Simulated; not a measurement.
# The antisite Al_Sr in SrAl2S4 (Cccm) at charge 0, part 2 of 2

How does the lattice of SrAl2S4 (Cccm) respond to Al_Sr at charge 0, and which states lie at the filling edge? The model is a cell of 56 host atoms with 1 Sr taken out and 1 Al put in.

Plane-wave PAW DFT, PBEsol; relaxation and single points of a defect supercell.

So far: Set-up; Geometry, PBEsol.

### Step 3. Levels and charges at this geometry

Level of this step: plane-wave PAW DFT, PBEsol; single point of a neutral defect supercell on the structure relaxed with PBEsol.

Defect states can disperse in a cell of this size, so the energy is taken again at a 2×2×2 shifted mesh, on the relaxed structure. This run also reports how far each state near the gap is spread, and the spin density at the nuclei.

The sampling is now a 2×2×2 shifted mesh.

File q0_M1.point/input.yaml:

```yaml
crystal:
  checkpoint: "../q0_M1.relax.run"
  host: checkpoint
basis:
  ecutwfc: 420
  xc_grid: 2
hamiltonian:
  xc: pbesol
kpoints:
  mp_grid: { grid: [2, 2, 2], shift: [0.5, 0.5, 0.5] }
magnetization:
  spin_polarized: true
  initial_magnetization: 1
  spin_locking: { lock_magnetization: hard }
scf:
  occupations: { method: fermi_dirac, width: 0.01 }
  max_iter: 80
output:
  forces: true
  eigenvalues: true
  charged_corrections:
    epsilon: [5.15, 4.65, 4.64]
    static_epsilon: [9.32, 8.46, 7.92]
    defect_position: [0.875, 0.375, 0.125]
  eigenstates: { localisation: true }
  populations: true
  efg: {}
  band_densities: [{ bands: [v1, v1] }, { bands: [c1, c1] }]
  write_density: true
  write_potential: true
  volumetric_format: npy
  elf: true
checkpoint:
  read: "../q0_M1.relax.run"
  write: "../q0_M1.point.run"
  compress: false
  write_wavefunctions: false
  write_every: 100000
```

Launch:

```console
$ dft run input.yaml --threads 4 --pin off --max-ram 7536MiB --backend cpu --events-out ev --progress --plain --runs-dir out
```

Numbers of over 12 decimals in the logs are rounded to 6 here.

Log:

```text
[...]
crystal.checkpoint: the structure is that of <dir>, a `relax` run, at its step 9: its result, under pbesol at a charge of 0 e; 56 atoms read, 0 with a starting moment; crystal.structure_sha256 for this input is
Sr: output.efg is read without spin–orbit coupling, which moves field gradients at and beside such atoms by some per cent and up to a factor of two; PAW files take it under magnetization.noncollinear and magnetization.spin_orbit
[...]
Crystal: 56 atoms, lattice volume = 1277.713 Å³
Basis set: ecut = 420 eV, 24919 PW (Γ), exchange–correlation on 200×162×160 points (8 copies of the dense FFT grid, shifted against one another)
Bands: 213, of which v1, the nominal top of the filled ones, is band 157 counted from 1 (156 counted from 0)
Symmetry: 1 space group operations
[...]
k-points: 4 of 8 (time reversal used)
[...]
Starting moments: Σ|m| = 1 μB on 56 of 56 sites; this step starts from the density that it was given
[...]
iter 1 solved again at ethr=6.11e-7 eV; its pass at ethr=3.10e-3 eV (dr2=1.91e-3 eV) is discarded
[...]
SCF iter   6: F=-61756.806212 eV  HF=-61756.806212 eV  |F-HF|=3.41e-8  |Δ(HF+E_count)|=   3.06e-7  Δρ=4.12e-7 (↑4.04e-7 ↓4.12e-7)  dr2=2.13e-8  dr2_m=1.75e-10  M=1.000 μB ∫|m|=1.041 μB  ethr=3.19e-11  ⟨swp⟩=14.1  Hψ=13429  notcnv=0
SCF 1 converged in 6 iterations: F = -61756.806212 eV  dr2 = 2.13e-8
[...]
SCF converged after 6 iterations
Stability checked in part: among states of this total moment the steps that led to this state did not find it unstable. No probe was made; neither looks for a lower state of another moment (fixed_total_moment; see scf.lower_state_search)
Magnetization: 1.0000 μB (157.0000 up, 156.0000 down)
Absolute magnetization: 1.0406 μB (∫|ρ↑−ρ↓|, with the PAW one-centre terms)
[...]
Per-site moments (μB) at R_I (Å): [(0.00196105, 1.249357), (5.479549880461571e-5, 1.261552), (0.302914, 1.080285), [... 53 left out ...]
Free energy (F): -61756.806212 eV
[...]
Internal energy: -61756.806212 eV  (E = F + TS)
E sigma→0 (E₀):  -61756.806212 eV
Fermi energy:    6.001060 (↑ 6.683279, ↓ 5.294332) eV
[...]
--- Forces (eV/Å), atoms counted from 1 ---
  atom   1  Sr     0.00330476    -0.00431640     0.02409110
  atom   2  Sr     0.00136684     0.00416605    -0.00978639
  atom   3  Al    -0.00041771    -0.00296042     0.00218890
  [... 11 atoms left out ...]
  atom  15  Al    -0.00372216    -0.00788355     0.00784811
  [... 11 atoms left out ...]
  atom  27  S      0.02591610     0.00506670     0.01054961
  [... 3 atoms left out ...]
  atom  31  S     -0.03110799    -0.00771664    -0.00965750
  [... 3 atoms left out ...]
  atom  35  S      0.03343651    -0.00139169     0.00073946
  [... 2 atoms left out ...]
  atom  38  S     -0.03047054     0.00891705     0.00462786
  [... 4 atoms left out ...]
  atom  43  S     -0.04036248     0.01719190     0.00231572
  atom  44  S     -0.03215062     0.01110157     0.01343357
  atom  45  S      0.02239543     0.01320946    -0.00622162
  [... 1 atom left out ...]
  atom  47  S      0.04055130     0.00774654    -0.01014553
  [... 9 atoms left out ...]
  max |Σ_I F_I| component: 2.74e-5 eV/Å
--- PAW observables at the nuclei: V_zz in 10²¹ V/m², potentials from the cell's mean, atoms counted from 1 ---
  [... 4 lines on atoms farther from the defect left out ...]
  atom   3  Al V_zz =    +2.026418   η = 0.0623   by run symmetry: allowed
            electrostatic potential = -1225.024809 V   contact ρ = 10050.235497 e/Å³   contact ρ_s (e/Å³): all electrons +13.209426, valence +13.252516
  [... 22 lines on atoms farther from the defect left out ...]
  atom  15  Al V_zz =    +1.154026   η = 0.7478   by run symmetry: allowed
[...]
atom  27  S  V_zz =    -4.372309   η = 0.5737   by run symmetry: allowed
[...]
atom  31  S  V_zz =    -5.348094   η = 0.6440   by run symmetry: allowed
[...]
atom  35  S  V_zz =    -5.344728   η = 0.6562   by run symmetry: allowed
[...]
atom  38  S  V_zz =    -4.445828   η = 0.5884   by run symmetry: allowed
[...]
atom  43  S  V_zz =    -5.514601   η = 0.5665   by run symmetry: allowed
[...]
atom  44  S  V_zz =    -4.371021   η = 0.6281   by run symmetry: allowed
[...]
atom  45  S  V_zz =    -4.456280   η = 0.6154   by run symmetry: allowed
[...]
atom  47  S  V_zz =    -5.521055   η = 0.5706   by run symmetry: allowed
[...]
--- Band table (eV; the first three rows and the last of 8) ---
[...]
[... further k-points left out ...]
--- Löwdin populations: 56 sites ---
  site symbol       q [e]    m [muB]
     0     Sr      8.3242     0.0023
     1     Sr      8.3204     0.0005
     2     Al      2.5855     0.6323
  [... 11 atoms left out ...]
    14     Al      2.4303     0.0011
  [... 11 atoms left out ...]
    26      S      6.3913     0.0493
  [... 3 atoms left out ...]
    30      S      6.4818     0.0086
  [... 3 atoms left out ...]
    34      S      6.4818     0.0086
  [... 2 atoms left out ...]
    37      S      6.3920     0.0490
  [... 4 atoms left out ...]
    42      S      6.4852     0.0054
    43      S      6.3846     0.0465
    44      S      6.3848     0.0462
  [... 1 atom left out ...]
    46      S      6.4852     0.0055
  [... 9 atoms left out ...]
  spilling = 0.012224 (of n_electrons = 313.000000)
--- Band densities, each state counted as filled ---
  window                                       electrons  max residual (eV)  cut levels
  bands: [v1, v1]                    1.000000 + 1.000000             2.7e-4           0
  bands: [c1, c1]                    1.000000 + 1.000000             4.2e-4           0
```

Run time: 2.8 min. Hardware: 4 threads of Arm Neoverse V1, shared host; peak memory 5.4 GiB; 11 min of CPU time.

Under PBEsol at a 2×2×2 shifted mesh the largest force component on this structure is 0.04 eV/Å.

States next to the filling edge at the first k-point, on the run's own zero (eigenstates.tsv). The participation number counts the atoms that a state is spread over, of 56; bands count from 0.

| spin | band | energy (eV) | occupation | participation | largest share on | share |
| --- | --- | --- | --- | --- | --- | --- |
| down | 150 | 3.902 | 1.00 | 22.7 | S43 | 0.11 |
| down | 151 | 4.057 | 1.00 | 27.8 | S48 | 0.06 |
| down | 152 | 4.128 | 1.00 | 31.3 | S35 | 0.06 |
| down | 153 | 4.161 | 1.00 | 30.9 | S31 | 0.08 |
| down | 154 | 4.174 | 1.00 | 34.0 | S47 | 0.07 |
| down | 155 | 4.269 | 1.00 | 15.4 | S43 | 0.14 |
| down | 156 | 6.320 | 0.00 | 5.1 | Al3 | 0.41 |
| down | 157 | 7.891 | 0.00 | 10.5 | Al3 | 0.28 |
| down | 158 | 8.323 | 0.00 | 36.3 | Sr6 | 0.08 |
| down | 159 | 8.389 | 0.00 | 41.4 | Al22 | 0.05 |
| down | 160 | 8.435 | 0.00 | 43.8 | Sr8 | 0.05 |
| up | 151 | 4.049 | 1.00 | 27.2 | S48 | 0.06 |
| up | 152 | 4.119 | 1.00 | 31.1 | S35 | 0.06 |
| up | 153 | 4.153 | 1.00 | 31.2 | S31 | 0.07 |
| up | 154 | 4.166 | 1.00 | 34.2 | S47 | 0.06 |
| up | 155 | 4.259 | 1.00 | 15.8 | S43 | 0.14 |
| up | 156 | 5.649 | 1.00 | 4.9 | Al3 | 0.42 |
| up | 157 | 7.683 | 0.00 | 7.5 | Al3 | 0.34 |
| up | 158 | 8.306 | 0.00 | 38.6 | Sr6 | 0.07 |
| up | 159 | 8.363 | 0.00 | 41.3 | Al22 | 0.06 |
| up | 160 | 8.411 | 0.00 | 45.0 | Al18 | 0.05 |
| up | 161 | 8.451 | 0.00 | 48.6 | Sr8 | 0.04 |

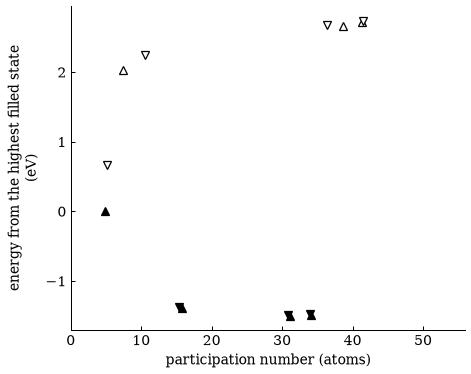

States next to the filling edge at the first k-point: energy against spread. Filled marks are occupied, open marks empty; triangles up and down are the spins.

Under PBEsol at the first k-point of a 2×2×2 shifted mesh, the highest filled state is spin up, spread over 5 of 56 atoms, and the lowest empty one, 0.67 eV above it, is spin down, spread over 5 of 56 atoms.

Löwdin populations of the atoms near the centre, and their excess over far atoms of the same element, which can also hold differences between inequivalent host sites (the log counts sites from 0):

| atom | distance from the centre (Å) | electrons | excess |
| --- | --- | --- | --- |
| Al3 | 0.71 | 2.585 | 0.133 |
| S38 | 2.88 | 6.392 | -0.177 |
| S27 | 2.88 | 6.391 | -0.178 |
| S45 | 2.90 | 6.385 | -0.185 |
| S44 | 2.92 | 6.385 | -0.185 |
| S31 | 3.07 | 6.482 | -0.088 |
| S35 | 3.08 | 6.482 | -0.087 |
| S43 | 3.13 | 6.485 | -0.084 |

The largest moments in the atoms' spheres: Al3 0.30, S27 0.04, S38 0.04, S44 0.04, S45 0.04, S35 0.01 μB.

Contact couplings A = (2/3) μ0 ge μB gN μN ρs / (2S h), for each element's most abundant magnetic isotope:

| atom | isotope | distance from the centre (Å) | contact spin density (e/Å³) | A (MHz) |
| --- | --- | --- | --- | --- |
| Al3 | 27Al | 0.71 | 13.2 | 2281.7 |
| S38 | 33S | 2.88 | 0.489 | 24.9 |
| S27 | 33S | 2.88 | 0.484 | 24.6 |
| S45 | 33S | 2.90 | 0.472 | 24.0 |
| S44 | 33S | 2.92 | 0.464 | 23.6 |
| Al18 | 27Al | 4.61 | 0.0680 | 11.8 |
| Al16 | 27Al | 4.62 | 0.0660 | 11.4 |
| Al9 | 27Al | 4.60 | 0.0319 | 5.5 |
| Al22 | 27Al | 4.60 | 0.0294 | 5.1 |
| S31 | 33S | 3.07 | 0.0904 | 4.6 |

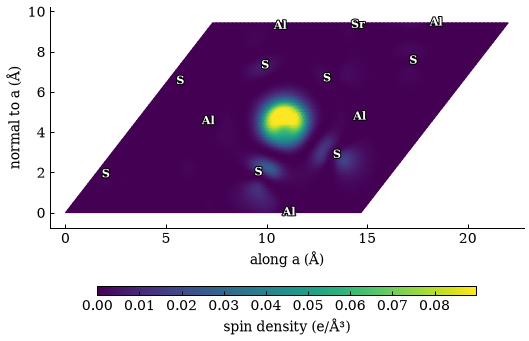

Spin density in the ac plane at fractional y = 0.375, through the centre, with atoms of Sr and Al and S within 0.45 Å of it.

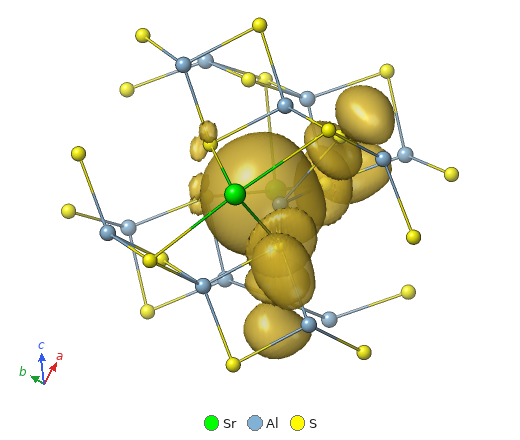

Surface of spin density = 0.0055 e/Å³, which holds about 70 % of the integral of its size. Atoms within 5.5 Å of the centre are drawn.

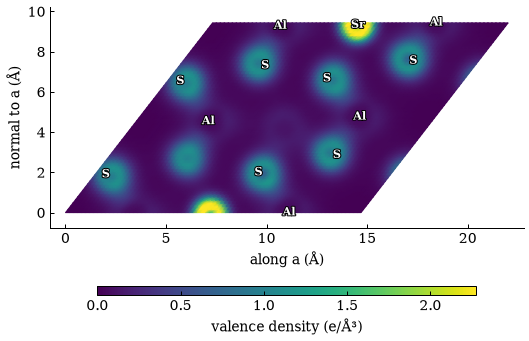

Valence density in the ac plane at fractional y = 0.375, through the centre, with atoms of Sr and Al and S within 0.45 Å of it. It is the smooth field of the valence electrons, not physical close to the nuclei.

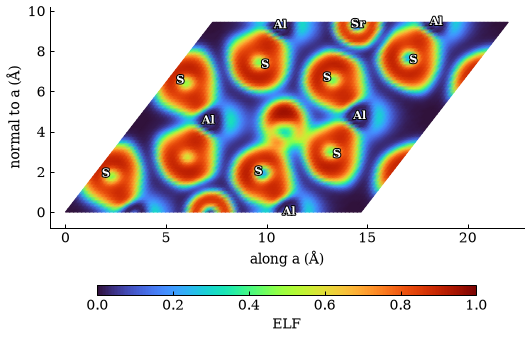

ELF in the ac plane at fractional y = 0.375, through the centre, with atoms of Sr and Al and S within 0.45 Å of it. It is the smooth field of the valence electrons, not physical close to the nuclei.

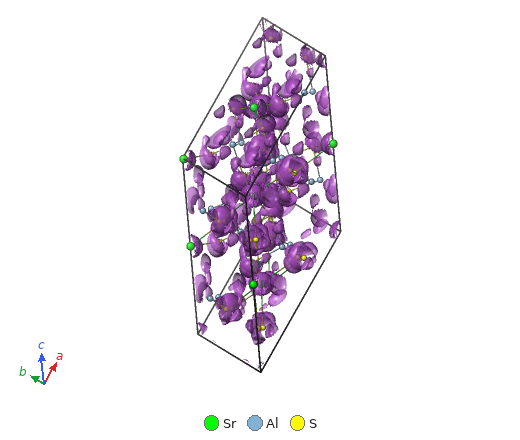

Surface of ELF = 0.85. Bonds to atoms that aren't drawn are left out.

### Step 4. What came out

| Item | Value |
| --- | --- |
| charge | 0 |
| total moment | 1.00 μB, locked in the input |
| energy gained in the first finished relaxation of this state as set up | 0.88 eV, from the randomly displaced start |
| largest displacement from the ideal sites | 0.70 Å |
| neighbours of Al3 | S 2.62, S 2.62, S 2.62, S 2.62, S 3.46, S 3.46 Å |
| move of Al3 off its site | 0.70 Å |
| highest filled state at the first k-point | spin up, spread over 5 of 56 atoms |
| lowest empty state at the first k-point | 0.67 eV above it, spin down, spread over 5 of 56 atoms |
| largest contact hyperfine coupling | 2282 MHz (27Al, Al3) |

What this shows: At charge 0 the cell relaxes by 0.88 eV from its start (a figure that depends in part on that start) in its first finished relaxation; after the last one (PBEsol) atoms stand up to 0.70 Å from the ideal sites; at the first k-point the highest filled state is spread over 5 of 56 atoms and the lowest empty one lies 0.67 eV above it. The energy fell by 0.877 eV from the randomly displaced start; against the sites as typed, Al3 ends farthest off, by 0.70 Å, once the mean shift is taken out. Al3 ends 0.71 Å from where it was put, so the defect's name tells the start alone. Limits: PBEsol makes the gap too small and tends to spread out bound carriers.

[Logs are printed without paths, hosts, clocks, repeated set-up lines and the standing remarks that a program may print on its own settings, such as how far it seeks lower states.]

[Hosts, paths, dates, database ids (printed as entryN), source tags and the programs' standing remarks are cut or masked in the printed files.]

[A defect's name tells the site on which it was built; relaxed atoms can leave that site.]

[For some hosts the program warned that the k-mesh of the response run may be too coarse for force constants and the static dielectric constant; such warnings are not shown here.]
